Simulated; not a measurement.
## Single-point calculation of CH$_{4}$BClFN

CH$_{4}$BClFN, computed with RKS PBE0-D4/def2-TZVPP.

The geometry is the reactant side of a reaction. The reaction was set up to form F2–H5 and to break B1–F2 and N3–H5 (atoms counted from 1 in the order of the input); sticks are drawn by distance alone. The geometry comes from this level: PBE0-D4/def2-TZVP.

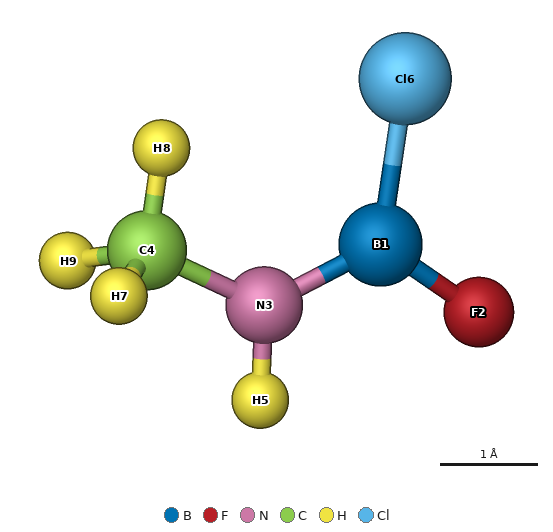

Fig. 1: The structure (ball-and-stick view, seen at a tilt; atoms are numbered from 1 in the order of the input). Bond lengths as drawn: B–Cl 1.77 Å, B–F 1.33 Å, B–N 1.39 Å, C–H 1.09 Å, C–N 1.44 Å and H–N 1.01 Å.

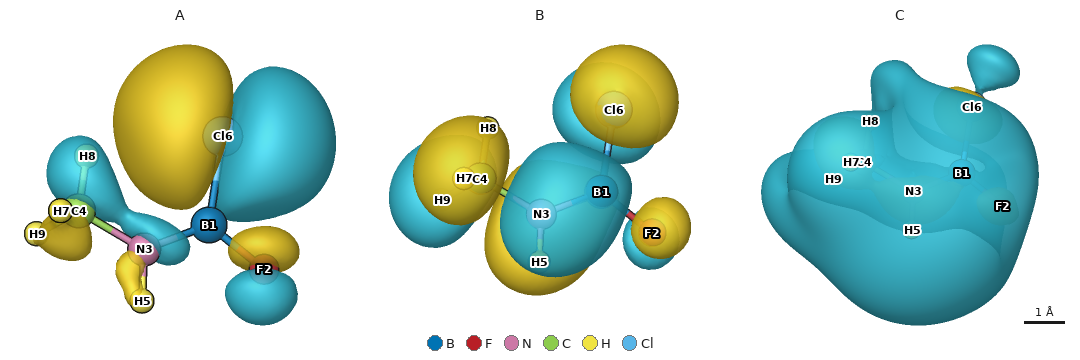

Fig. 2: Three frontier orbitals at ±0.05 Å⁻³ᐟ² (yellow and cyan are the two phases). A is the HOMO−1 (−9.13 eV). B is the HOMO (−7.90 eV). Its weight (Hirshfeld) is mainly on N3 (50 %), Cl6 (10 %), B1 (10 %) and C4 (10 %). C is the LUMO (0.79 eV). It lies mainly on H5 (25 %), B1 (25 %), N3 (10 %), C4 (10 %) and H7 (10 %). The HOMO–LUMO gap is 8.69 eV between the orbital energies.

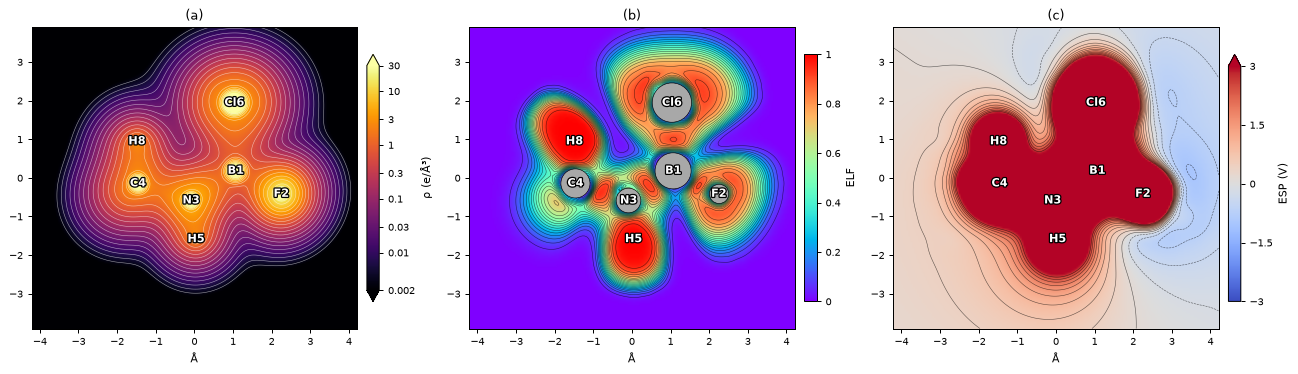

Fig. 3: (a) total electron density; (b) ELF; (c) molecular electrostatic potential on the plane of atoms B1, N3 and C4. Grey discs, where drawn, cover atomic cores. C–N (1.44 Å): ρ is about 1.9 e/Å³ halfway; the ELF peaks at about 0.95 between the atoms (localised, shared-pair bonding). B–Cl (1.77 Å): ρ is about 1.3 e/Å³ halfway; the ELF peaks at about 0.90 between the atoms, which marks a shared but strongly polarised pair. N–H (1.01 Å): ρ at the midpoint is about 2.9 e/Å³, with its minimum of 2.3 e/Å³ about 0.8 Å from N; the ELF climbs to about 1 towards the hydrogen, as it does in any bond to H; a covalent bond by its length.

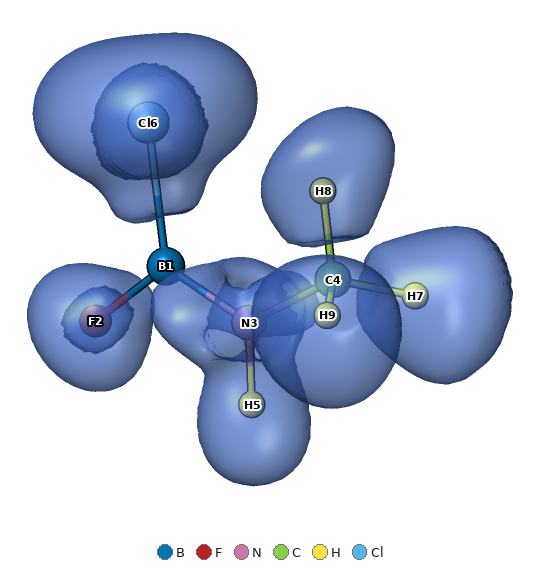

Fig. 4: Isosurface of the electron localisation function at 0.75 (blue), seen at an oblique angle. Only the valence region is drawn (cores and ρ < 0.01 e/Å³ removed).

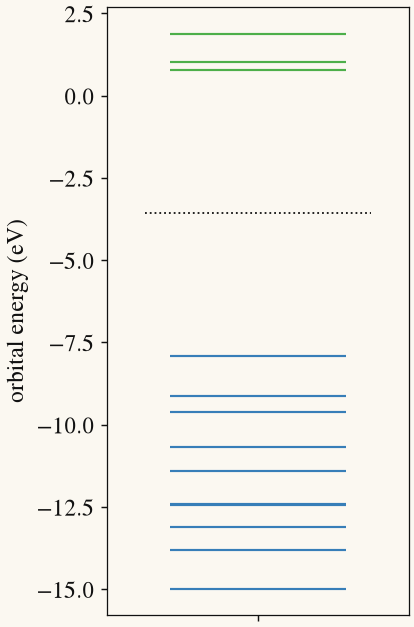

Fig. 5: Orbital energies near the frontier; the dotted line parts filled from empty levels, and levels within 0.02 eV of each other stand side by side. Highest filled −7.90 eV, lowest empty 0.79 eV, 8.69 eV apart.

The input and output of the run follow.

**Input**
```yaml
crystal:
  periodic: [false, false, false]
  atoms:
    - {symbol: B, position_ang: [-0.801814, 0.585311, -0.961653]}
    - {symbol: F, position_ang: [-0.952846, 0.718583, -2.278303]}
    - {symbol: N, position_ang: [0.250465, -0.167365, -0.462916]}
    - {symbol: C, position_ang: [0.590847, -0.435287, 0.913646]}
    - {symbol: H, position_ang: [0.863128, -0.587135, -1.145045]}
    - {symbol: Cl, position_ang: [-1.975489, 1.392438, 0.083766]}
    - {symbol: H, position_ang: [1.589329, -0.060997, 1.156235]}
    - {symbol: H, position_ang: [-0.126026, 0.061455, 1.565249]}
    - {symbol: H, position_ang: [0.562305, -1.507104, 1.128919]}
basis:
  gaussian: {orbitals: def2-TZVPP}
hamiltonian: {xc: pbe0, dispersion: d4}
output: {orbitals: {seedname: orbitals}}
```

Command:
```bash
dft run in.yaml --threads 4 --pin off --events-out ev --progress --plain --max-ram 9574MiB
```

**Log**
```
Functional definition: PBE0
  name "PBE0"
  cite "Adamo & Barone, J. Chem. Phys. 110, 6158 (1999) doi:10.1063/1.478522"
  cite "Perdew, Burke & Ernzerhof, Phys. Rev. Lett. 77, 3865 (1996) doi:10.1103/PhysRevLett.77.3865"
  parent pbe
  parameter a = 0.25
  parameter kappa = 0.804
  parameter beta = 0.06672455060314922
  exchange = (1 - a)*pbe_x(kappa = kappa, mu = beta*pi^2/3) + a*exact_x
  correlation = pbe_c(beta = beta)
1221 factors; their error is unknown
mean field evaluation 1: about -18497.1743 eV, gradient 6.1e1 eV
mean field evaluation 2: about -18490.6614 eV, gradient 8.1e1 eV
mean field evaluation 4: about -18504.2155 eV, gradient 4.0e0 eV
mean field evaluation 8: about -18504.2408 eV, gradient 7.0e-2 eV
mean field evaluation 16: about -18504.2857 eV, gradient 4.6e-5 eV
mean field -18504.28574913 eV, -680.0199586251 hartree, gradient 4.6e-5 eV, S^2 0.000000; 0 other end points of the search recorded, 0 dependent functions left out
reference -18504.28577989 eV, -680.0199597555 hartree; 24, 24 occupied and 198, 198 virtual orbitals, 1221 factors
Total energy: -18504.43023589 eV, -680.0252684157 hartree
```

**Key numbers**

| quantity | value |
| --- | --- |
| outcome | converged |
| total energy | −18504.4302 eV |
| mean-field energy | −18504.2858 eV |
| dispersion energy | −0.1445 eV |
| SCF solution under orbital rotations | stable |
| HOMO | −7.90 eV |
| LUMO | 0.79 eV |
| hardware | 4 threads of Arm Neoverse V1, 23 GiB of memory available, shared host |
| wall time | 2.3 s (CPU time 8.5 s) |
| peak memory | 0.47 GiB |
